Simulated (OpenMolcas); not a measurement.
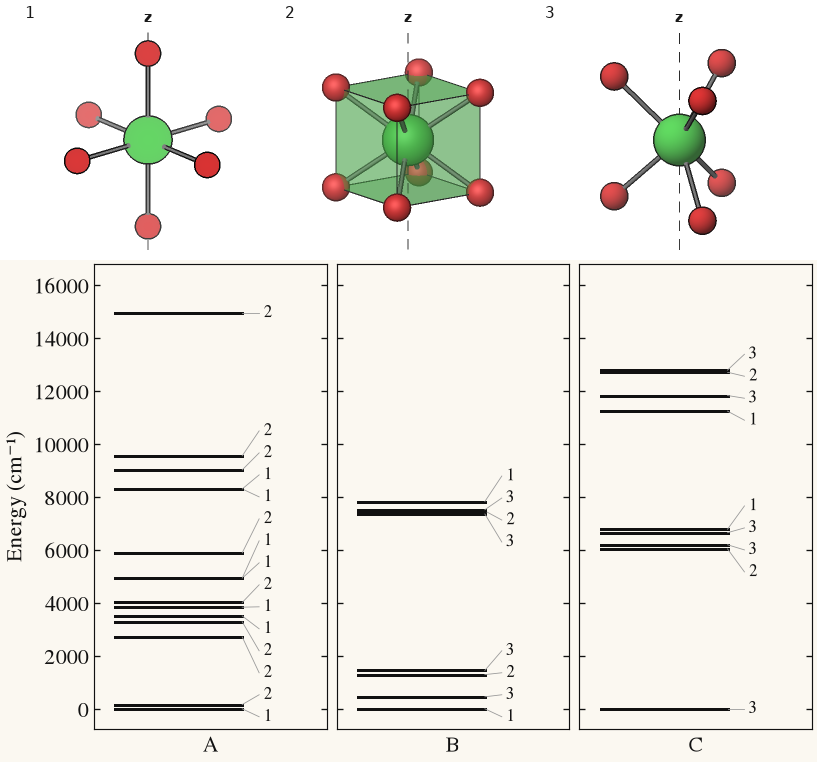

Ni²⁺ (3d⁸) among point charges in three arrangements (top) and its lowest levels in each (bottom, numbers are degeneracies). The calculation used state-averaged SS-CASPT2, IPEA shift 0.25, imaginary shift 0.1 hartree, closed shells 3s 3p correlated, active space 8 electrons in the shell 3d, basis ANO-RCC-VDZP, DKH2 scalar Hamiltonian, spin-orbit coupling by RASSI with atomic mean-field integrals (OpenMolcas).

(1) 6 point charges of −2 e at 1.86 Å, arranged as: octahedron (Oh)
(2) 8 point charges of −1.6 e at 1.7 Å, arranged as: cube (Oh)
(3) 6 point charges of −1 e at 1.73 Å, arranged as: trigonal prism (D3h), axial distortion 0.94

Question: Match the level schemes to the arrangements.

Answer: A is (3). The ground level is A₁, non-degenerate, 100 % from states of spin multiplicity 3. The next level lies at 160 cm⁻¹ (E). B is (2). The ground level is A₁, non-degenerate, 100 % from states of spin multiplicity 3. The next level lies at 454 cm⁻¹ (T₁). C is (1). The ground level is T₂, 3-fold degenerate, 100 % from states of spin multiplicity 3. The next level lies at 6,040 cm⁻¹ (E).

Caveat: point charges lack covalency, field too small at true ligand charges.

Timing: 3 timed runs behind this took 1.8 to 2.4 s of wall time each, on one thread (processor not recorded). Launch command: `OMP_NUM_THREADS=1 MOLCAS_MEM=1689 MOLCAS_PROJECT=a pymolcas a.inp > a.log`.
